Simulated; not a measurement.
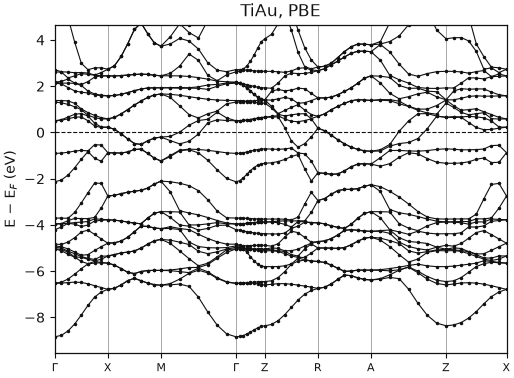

Band structure. Energies are counted from the Fermi level. The path runs straight from each named point to the next.

### Which Bravais lattice do the labels of the path belong to?

A primitive tetragonal lattice: the path Γ–X–M–Γ–Z–R–A–Z–X runs through the special points of its Brillouin zone.

System: TiAu, space group P4/nmm (No. 129), 4 atoms in the cell.

```yaml
crystal:
  lattice:
    - [3.32226, 0.00000, 0.00000]
    - [0.00000, 3.32226, 0.00000]
    - [0.00000, 0.00000, 6.10292]
  atoms:
    - { symbol: Ti, position: [0.00000, 0.50000, 0.86450] }
    - { symbol: Ti, position: [0.50000, 0.00000, 0.13550] }
    - { symbol: Au, position: [0.00000, 0.50000, 0.36034] }
    - { symbol: Au, position: [0.50000, 0.00000, 0.63966] }
```

Computed with an electronic-structure code: DFT, PBE, all-electron PAW with datasets made for the crystal, scalar-relativistic, no spin polarisation, 12×12×7 k mesh, 260 eV cutoff.

### Metal, semiconductor or insulator?

A metal: 2 bands cross the Fermi level along this path.

### Which levels at Γ lie nearest to the Fermi level?

At Γ the nearest levels lie 0.91 eV below and 0.50 eV above the Fermi level.

Spin-orbit coupling is left out, which matters for Au.

The run behind this (4 atoms in its input) took 1.7 min (wall time) on one thread (processor not recorded). Command: `dft run input.yaml --threads 1 --pin off --max-ram 3072MiB --backend cpu --events-out ev --progress --plain --runs-dir out`. The program was a development build.
